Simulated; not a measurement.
CH7ClOSi: geometry relaxation

CH7ClOSi, computed with RKS PBE0-D4/def2-SVP.

The input holds or restrains some coordinates. Figures and captions count atoms from 1; the log counts them from 0 in places.

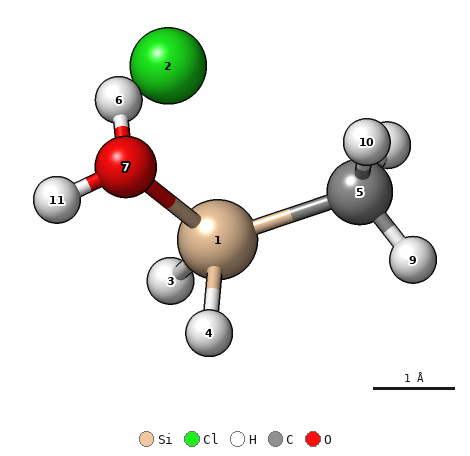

**Figure 1.** The structure as given in the input (ball-and-stick view, seen at a tilt; atoms are numbered from 1 in the order of the input).

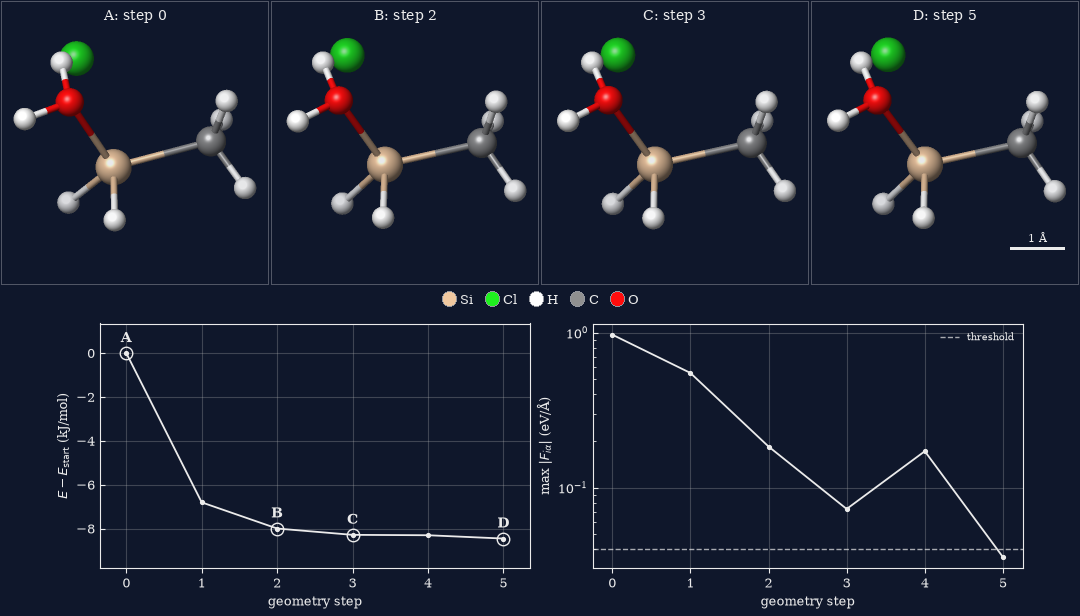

**Figure 2.** Frames of the restrained relaxation (ball-and-stick view, seen at a tilt) above the curves, on which the letters mark them (the first geometry is step 0 here and step 1 in the log).

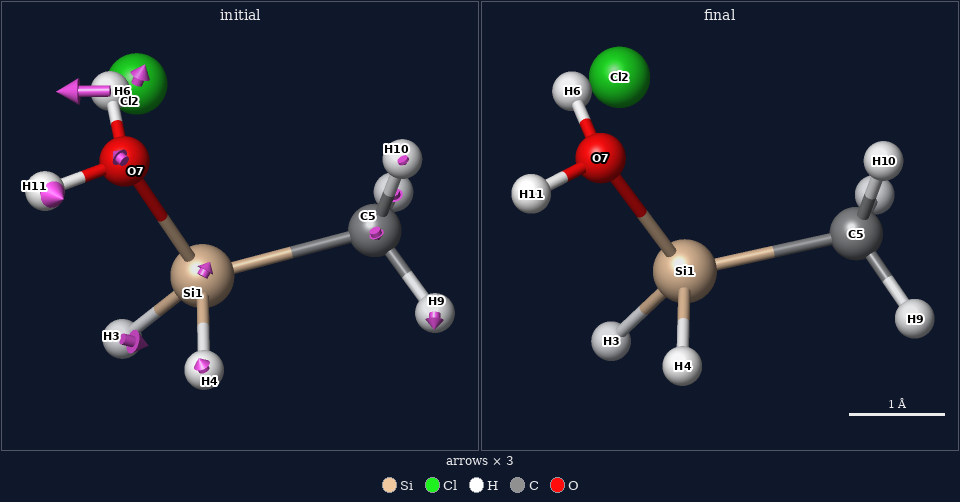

**Figure 3.** Before (left) and after (right) the restrained relaxation, at one scale (ball-and-stick view, seen at a tilt). The pink arrows give the displacements, magnified 3 times. H6 moves most after the best rigid fit: 0.19 Å. Largest moves by element: H 0.19 Å, Cl 0.08 Å, O 0.06 Å, Si 0.06 Å, C 0.04 Å. Among the contacts that change: Si1–H3 1.454 → 1.489 Å, Si1–H4 1.487 → 1.517 Å, Si1–C5 1.889 → 1.861 Å, C5–H10 1.087 → 1.102 Å. Among the angles that change: H3–Si1–C5 126.7° → 121.7°, C5–Si1–O7 108.5° → 112.8°, Si1–O7–H6 94.1° → 97.6°. After 5 geometry steps the energy has fallen by 8.45 kJ/mol. The largest force component left free by the constraints goes from 0.97 to 0.036 eV/Å. (Atoms are counted from 1 in the order of the input.)

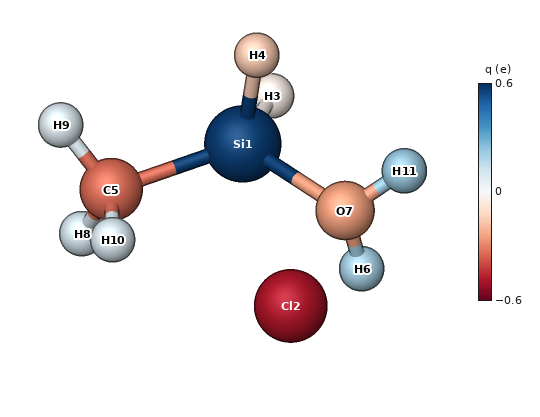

**Figure 4.** Mulliken charges, as the colour of each atom (ball-and-stick view, seen at a tilt; atoms are numbered from 1 in the order of the input; Mulliken charges depend strongly on the basis). By element: Si +0.57, Cl −0.48, H −0.15 to +0.22, C −0.34 and O −0.24 e.

The input and output of the run follow.

Input file
```yaml
crystal:
  periodic: [false, false, false]
  atoms:
    - {symbol: Si, position_ang: [-0.406700, -0.073700, -0.559400]}
    - {symbol: Cl, position_ang: [1.979600, 0.430700, -0.893700]}
    - {symbol: H, position_ang: [-0.380900, -0.267300, -2.000400]}
    - {symbol: H, position_ang: [-1.844000, 0.213600, -0.306000]}
    - {symbol: C, position_ang: [0.036600, -1.351900, 0.759400]}
    - {symbol: H, position_ang: [0.880000, 1.719200, 0.013900]}
    - {symbol: O, position_ang: [-0.105100, 1.731100, 0.191300]}
    - {symbol: H, position_ang: [0.910400, -1.930200, 0.479200]}
    - {symbol: H, position_ang: [-0.790600, -2.038900, 0.904700]}
    - {symbol: H, position_ang: [0.249200, -0.873100, 1.711300]}
    - {symbol: H, position_ang: [-0.528500, 2.440600, -0.300300]}
basis:
  gaussian: {orbitals: def2-SVP}
hamiltonian: {xc: pbe0, dispersion: d4}
relax: {f_tol: 0.04, max_steps: 150, escape_saddle: false, constraints: [{distance: [0, 6]}, {distance: [1, 5]}, {distance: [0, 1]}, {distance: [5, 6]}]}
```

Command:
```bash
dft run in.yaml --threads 4 --pin off --events-out ev --progress --plain --max-ram 9574MiB
```

The program's output
```
Functional definition: PBE0
  name "PBE0"
  cite "Adamo & Barone, J. Chem. Phys. 110, 6158 (1999) doi:10.1063/1.478522"
  cite "Perdew, Burke & Ernzerhof, Phys. Rev. Lett. 77, 3865 (1996) doi:10.1103/PhysRevLett.77.3865"
  parent pbe
  parameter a = 0.25
  parameter kappa = 0.804
  parameter beta = 0.06672455060314922
  exchange = (1 - a)*pbe_x(kappa = kappa, mu = beta*pi^2/3) + a*exact_x
  correlation = pbe_c(beta = beta)
1029 factors; integrals over basis functions are off by at most 5.9e-4 eV
mean field evaluation 1: about -23573.3974 eV, gradient 5.3e1 eV
mean field evaluation 2: about -23570.7025 eV, gradient 6.3e1 eV
mean field evaluation 4: about -23579.1729 eV, gradient 2.4e0 eV
mean field evaluation 8: about -23579.1955 eV, gradient 1.2e-1 eV
mean field -23579.19551740 eV, -866.5194527118 hartree, gradient 3.9e-5 eV, S^2 0.000000; 0 other end points of the search recorded, 0 dependent functions left out
the calculation of the forces begins
reference -23579.19554352 eV, -866.5194536715 hartree; 26, 26 occupied and 73, 73 virtual orbitals, 1029 factors
relax step   1: F+E_penalty+E_count = -23579.38537778 eV  Δ(F+E_penalty+E_count) = +0.000e0 eV  max|allowed force component| = 9.717e-1 eV/Å  Δτ_max = 0.0000 Å  (25 SCF iters, accepted)
  distance Si 0 - O 6 held at 1.977831 Å   reaction = +5.8134e-1 eV/Å
  distance Cl 1 - H 5 held at 1.921741 Å   reaction = -1.3687e-2 eV/Å
  distance Si 0 - Cl 1 held at 2.461829 Å   reaction = +1.4214e-1 eV/Å
  distance H 5 - O 6 held at 1.001017 Å   reaction = -3.0120e-1 eV/Å
these checks for a lower state are left out or cut short: starts, cluster_reference, orbital_swaps, neighbouring_geometries, increment
1029 factors; integrals over basis functions are off by at most 6.1e-4 eV
mean field evaluation 16: about -23579.0633 eV, gradient 8.2e0 eV
mean field -23579.26667610 eV, -866.5220677456 hartree, gradient 2.3e-5 eV, S^2 0.000000; 0 other end points of the search recorded, 0 dependent functions left out
the calculation of the forces begins
reference -23579.26670232 eV, -866.5220687091 hartree; 26, 26 occupied and 73, 73 virtual orbitals, 1029 factors
relax step   2: F+E_penalty+E_count = -23579.45584879 eV  Δ(F+E_penalty+E_count) = -7.047e-2 eV  max|allowed force component| = 5.499e-1 eV/Å  Δτ_max = 0.1575 Å  (26 SCF iters, accepted)
  distance Si 0 - O 6 held at 1.977831 Å   reaction = +1.2438e-1 eV/Å
  distance Cl 1 - H 5 held at 1.921741 Å   reaction = -1.0419e-1 eV/Å
  distance Si 0 - Cl 1 held at 2.461829 Å   reaction = +2.0709e-1 eV/Å
  distance H 5 - O 6 held at 1.001017 Å   reaction = -4.7136e-1 eV/Å
these checks for a lower state are left out or cut short: starts, cluster_reference, orbital_swaps, neighbouring_geometries, increment
1029 factors; integrals over basis functions are off by at most 6.4e-4 eV
mean field -23579.27908763 eV, -866.5225238608 hartree, gradient 1.2e-5 eV, S^2 0.000000; 0 other end points of the search recorded, 0 dependent functions left out
the calculation of the forces begins
reference -23579.27911392 eV, -866.5225248271 hartree; 26, 26 occupied and 73, 73 virtual orbitals, 1029 factors
relax step   3: F+E_penalty+E_count = -23579.46819354 eV  Δ(F+E_penalty+E_count) = -1.234e-2 eV  max|allowed force component| = 1.842e-1 eV/Å  Δτ_max = 0.0522 Å  (28 SCF iters, accepted)
  distance Si 0 - O 6 held at 1.977831 Å   reaction = +1.9841e-1 eV/Å
  distance Cl 1 - H 5 held at 1.921741 Å   reaction = -6.8238e-2 eV/Å
  distance Si 0 - Cl 1 held at 2.461829 Å   reaction = +1.4260e-1 eV/Å
  distance H 5 - O 6 held at 1.001017 Å   reaction = -3.0754e-1 eV/Å
these checks for a lower state are left out or cut short: starts, cluster_reference, orbital_swaps, neighbouring_geometries, increment
1029 factors; integrals over basis functions are off by at most 6.3e-4 eV
mean field evaluation 32: about -23579.2820 eV, gradient 8.1e-2 eV
mean field -23579.28199313 eV, -866.5226306362 hartree, gradient 1.1e-5 eV, S^2 0.000000; 0 other end points of the search recorded, 0 dependent functions left out
the calculation of the forces begins
reference -23579.28201944 eV, -866.5226316031 hartree; 26, 26 occupied and 73, 73 virtual orbitals, 1029 factors
relax step   4: F+E_penalty+E_count = -23579.47118357 eV  Δ(F+E_penalty+E_count) = -2.990e-3 eV  max|allowed force component| = 7.278e-2 eV/Å  Δτ_max = 0.0173 Å  (29 SCF iters, accepted)
  distance Si 0 - O 6 held at 1.977831 Å   reaction = +2.6417e-1 eV/Å
  distance Cl 1 - H 5 held at 1.921741 Å   reaction = -5.4483e-2 eV/Å
  distance Si 0 - Cl 1 held at 2.461829 Å   reaction = +1.2617e-1 eV/Å
  distance H 5 - O 6 held at 1.001017 Å   reaction = -2.8152e-1 eV/Å
these checks for a lower state are left out or cut short: starts, cluster_reference, orbital_swaps, neighbouring_geometries, increment
1029 factors; integrals over basis functions are off by at most 6.2e-4 eV
mean field -23579.28228241 eV, -866.5226412670 hartree, gradient 1.1e-5 eV, S^2 0.000000; 0 other end points of the search recorded, 0 dependent functions left out
the calculation of the forces begins
reference -23579.28230878 eV, -866.5226422361 hartree; 26, 26 occupied and 73, 73 virtual orbitals, 1029 factors
relax step   5: F+E_penalty+E_count = -23579.47136339 eV  Δ(F+E_penalty+E_count) = -1.798e-4 eV  max|allowed force component| = 1.717e-1 eV/Å  Δτ_max = 0.0350 Å  (29 SCF iters, accepted)
  distance Si 0 - O 6 held at 1.977831 Å   reaction = +3.5478e-1 eV/Å
  distance Cl 1 - H 5 held at 1.921741 Å   reaction = -2.5383e-2 eV/Å
  distance Si 0 - Cl 1 held at 2.461829 Å   reaction = +9.8106e-2 eV/Å
  distance H 5 - O 6 held at 1.001017 Å   reaction = -1.9172e-1 eV/Å
these checks for a lower state are left out or cut short: starts, cluster_reference, orbital_swaps, neighbouring_geometries, increment
1029 factors; integrals over basis functions are off by at most 6.2e-4 eV
mean field -23579.28394813 eV, -866.5227024811 hartree, gradient 1.3e-5 eV, S^2 0.000000; 0 other end points of the search recorded, 0 dependent functions left out
the calculation of the forces begins
reference -23579.28397449 eV, -866.5227034498 hartree; 26, 26 occupied and 73, 73 virtual orbitals, 1029 factors
relax step   6: F+E_penalty+E_count = -23579.47293346 eV  Δ(F+E_penalty+E_count) = -1.570e-3 eV  max|allowed force component| = 3.559e-2 eV/Å  Δτ_max = 0.0127 Å  (29 SCF iters, accepted)
  distance Si 0 - O 6 held at 1.977831 Å   reaction = +3.0263e-1 eV/Å
  distance Cl 1 - H 5 held at 1.921741 Å   reaction = -7.3562e-2 eV/Å
  distance Si 0 - Cl 1 held at 2.461829 Å   reaction = +1.3438e-1 eV/Å
  distance H 5 - O 6 held at 1.001017 Å   reaction = -2.8278e-1 eV/Å
1029 factors; integrals over basis functions are off by at most 6.2e-4 eV
mean field evaluation 64: about -23579.2839 eV, gradient 1.0e-3 eV
mean field -23579.28394813 eV, -866.5227024811 hartree, gradient 1.3e-5 eV, S^2 0.000000; 1 other end points of the search recorded, 0 dependent functions left out
the calculation of the forces begins
reference -23579.28397449 eV, -866.5227034498 hartree; 26, 26 occupied and 73, 73 virtual orbitals, 1029 factors
Total energy: -23579.47295983 eV, -866.5296485328 hartree
Atom 0 at    -0.363738    -0.077457    -0.521294 Å, force     0.159753     0.329797     0.060680 eV/Å
Atom 1 at     2.021418     0.449298    -0.828155 Å, force    -0.092637    -0.098726    -0.006439 eV/Å
Atom 2 at    -0.374532    -0.374467    -1.980148 Å, force     0.006881    -0.001445     0.010687 eV/Å
Atom 3 at    -1.824062     0.258772    -0.284917 Å, force     0.011941     0.006065     0.004429 eV/Å
Atom 4 at     0.022047    -1.389326     0.741335 Å, force     0.013072    -0.015950     0.021629 eV/Å
Atom 5 at     0.898280     1.844019    -0.130727 Å, force     0.239156     0.078837    -0.055665 eV/Å
Atom 6 at    -0.055638     1.753948     0.159034 Å, force    -0.302211    -0.302434    -0.016036 eV/Å
Atom 7 at     0.906193    -1.972057     0.451646 Å, force    -0.002100     0.001526     0.002013 eV/Å
Atom 8 at    -0.847935    -2.048941     0.886518 Å, force     0.004671     0.006064    -0.005944 eV/Å
Atom 9 at     0.240039    -0.897111     1.702778 Å, force    -0.002941    -0.007666    -0.010063 eV/Å
Atom 10 at    -0.622070     2.453422    -0.196070 Å, force    -0.035586     0.003931    -0.005291 eV/Å
Dipole moment:    -0.582347     0.458136     0.184590 e Å
```

Trajectory as extended XYZ (Å, eV, eV/Å), 6 frames, from step=1 to step=6
```
11
Properties=species:S:1:pos:R:3:forces:R:3 step=1 energy=-23579.38538
Si   -0.4067   -0.0737   -0.5594    0.6326   0.1128   1.1731
Cl    1.9796    0.4307   -0.8937    0.0357   0.0655   0.0987
H    -0.3809   -0.2673   -2.0004   -0.0742  -0.2448  -0.6138
H    -1.8440    0.2136   -0.3060   -0.4669   0.0884   0.0250
C     0.0366   -1.3519    0.7594   -0.1579   0.2025  -0.8144
H     0.8800    1.7192    0.0139    0.3886   0.2205  -0.1982
O    -0.1051    1.7311    0.1913   -0.1990  -0.6787   0.1835
H     0.9104   -1.9302    0.4792    0.4582  -0.1429  -0.1824
H    -0.7906   -2.0389    0.9047   -0.5426  -0.2846   0.1260
H     0.2492   -0.8731    1.7113    0.0431   0.3737   0.3614
H    -0.5285    2.4406   -0.3003   -0.1176   0.2875  -0.1589
11
Properties=species:S:1:pos:R:3:forces:R:3 step=2 energy=-23579.45585
Si   -0.3655   -0.0723   -0.5386    0.3519   0.0461   0.4671
Cl    2.0197    0.4518   -0.8494   -0.1023  -0.0675  -0.0166
H    -0.3862   -0.3324   -1.9953    0.0570  -0.0577  -0.1540
H    -1.8222    0.2243   -0.3017   -0.1622   0.1535   0.0486
C     0.0238   -1.3804    0.7469   -0.0672   0.0830  -0.3078
H     0.8958    1.8214   -0.1049    0.3210   0.0330  -0.0176
O    -0.0549    1.7372    0.1970   -0.7740   0.2153  -0.4540
H     0.8986   -1.9763    0.4666    0.1064  -0.0188  -0.0218
H    -0.8445   -2.0356    0.9049   -0.0753  -0.0091   0.0066
H     0.2441   -0.8708    1.6936    0.0323   0.0600   0.1106
H    -0.6086    2.4330   -0.2190    0.3125  -0.4376   0.3389
11
Properties=species:S:1:pos:R:3:forces:R:3 step=3 energy=-23579.46819
Si   -0.3676   -0.0790   -0.5256    0.1721   0.2783   0.0763
Cl    2.0142    0.4560   -0.8443   -0.0772  -0.0947   0.0106
H    -0.3686   -0.3586   -1.9902   -0.0389  -0.0164   0.0578
H    -1.8252    0.2733   -0.2840    0.0238  -0.0761  -0.0304
C     0.0255   -1.3907    0.7414   -0.0519   0.0430  -0.0504
H     0.8913    1.8274   -0.1016    0.2739   0.0555  -0.0359
O    -0.0646    1.7424    0.1832   -0.3819  -0.0531  -0.1678
H     0.9083   -1.9790    0.4573   -0.0189   0.0285  -0.0038
H    -0.8466   -2.0460    0.8984    0.0322   0.0190  -0.0012
H     0.2452   -0.8794    1.6924    0.0047  -0.0358   0.0109
H    -0.6118    2.4335   -0.2272    0.0621  -0.1480   0.1338
11
Properties=species:S:1:pos:R:3:forces:R:3 step=4 energy=-23579.47118
Si   -0.3670   -0.0761   -0.5228    0.1632   0.2762   0.0549
Cl    2.0178    0.4502   -0.8332   -0.0832  -0.0892  -0.0168
H    -0.3772   -0.3673   -1.9841    0.0025   0.0036   0.0311
H    -1.8286    0.2616   -0.2870    0.0372  -0.0030   0.0009
C     0.0238   -1.3872    0.7396   -0.0113   0.0064   0.0244
H     0.8956    1.8357   -0.1161    0.2707   0.0394  -0.0285
O    -0.0571    1.7473    0.1779   -0.3123  -0.2431  -0.0837
H     0.9099   -1.9691    0.4530   -0.0163   0.0108   0.0016
H    -0.8456   -2.0467    0.8903    0.0180   0.0059  -0.0039
H     0.2404   -0.8846    1.6965   -0.0001  -0.0311  -0.0105
H    -0.6120    2.4363   -0.2141   -0.0684   0.0241   0.0304
11
Properties=species:S:1:pos:R:3:forces:R:3 step=5 energy=-23579.47136
Si   -0.3643   -0.0796   -0.5261    0.0986   0.3355   0.0714
Cl    2.0223    0.4433   -0.8278   -0.1228  -0.0706  -0.0029
H    -0.3744   -0.3722   -1.9864    0.0095  -0.0048   0.0231
H    -1.8252    0.2595   -0.2884    0.0243  -0.0246  -0.0099
C     0.0238   -1.3863    0.7414   -0.0026  -0.0374   0.0025
H     0.8924    1.8328   -0.1308    0.2623   0.1035  -0.0308
O    -0.0614    1.7500    0.1614   -0.1017  -0.4417   0.0347
H     0.9085   -1.9697    0.4539   -0.0039   0.0134   0.0098
H    -0.8447   -2.0476    0.8894    0.0074   0.0156  -0.0002
H     0.2401   -0.8868    1.6995    0.0006  -0.0163  -0.0092
H    -0.6170    2.4567   -0.1860   -0.1717   0.1275  -0.0885
11
Properties=species:S:1:pos:R:3:forces:R:3 step=6 energy=-23579.47293
Si   -0.3637   -0.0775   -0.5213    0.1598   0.3298   0.0607
Cl    2.0214    0.4493   -0.8282   -0.0926  -0.0987  -0.0064
H    -0.3745   -0.3745   -1.9801    0.0069  -0.0014   0.0107
H    -1.8241    0.2588   -0.2849    0.0119   0.0061   0.0044
C     0.0220   -1.3893    0.7413    0.0131  -0.0159   0.0216
H     0.8983    1.8440   -0.1307    0.2392   0.0788  -0.0557
O    -0.0556    1.7539    0.1590   -0.3022  -0.3024  -0.0160
H     0.9062   -1.9721    0.4516   -0.0021   0.0015   0.0020
H    -0.8479   -2.0489    0.8865    0.0047   0.0061  -0.0059
H     0.2400   -0.8971    1.7028   -0.0029  -0.0077  -0.0101
H    -0.6221    2.4534   -0.1961   -0.0356   0.0039  -0.0053
```

Key numbers

```json
{"quantity": "outcome", "value": "converged under the restraints of the input"}
{"quantity": "total energy", "value": "−23579.4730 eV"}
{"quantity": "mean-field energy", "value": "−23579.2840 eV"}
{"quantity": "dispersion energy", "value": "−0.1890 eV"}
{"quantity": "SCF solution under orbital rotations", "value": "stable"}
{"quantity": "largest force (length of the vector) at the end, held atoms and coordinates included", "value": "0.428 eV/Å"}
{"quantity": "dipole moment", "value": "3.67 D"}
{"quantity": "hardware", "value": "4 threads of Arm Neoverse V1, 23 GiB of memory available, shared host"}
{"quantity": "wall time", "value": "11 s (CPU time 36 s)"}
{"quantity": "peak memory", "value": "0.21 GiB"}
```
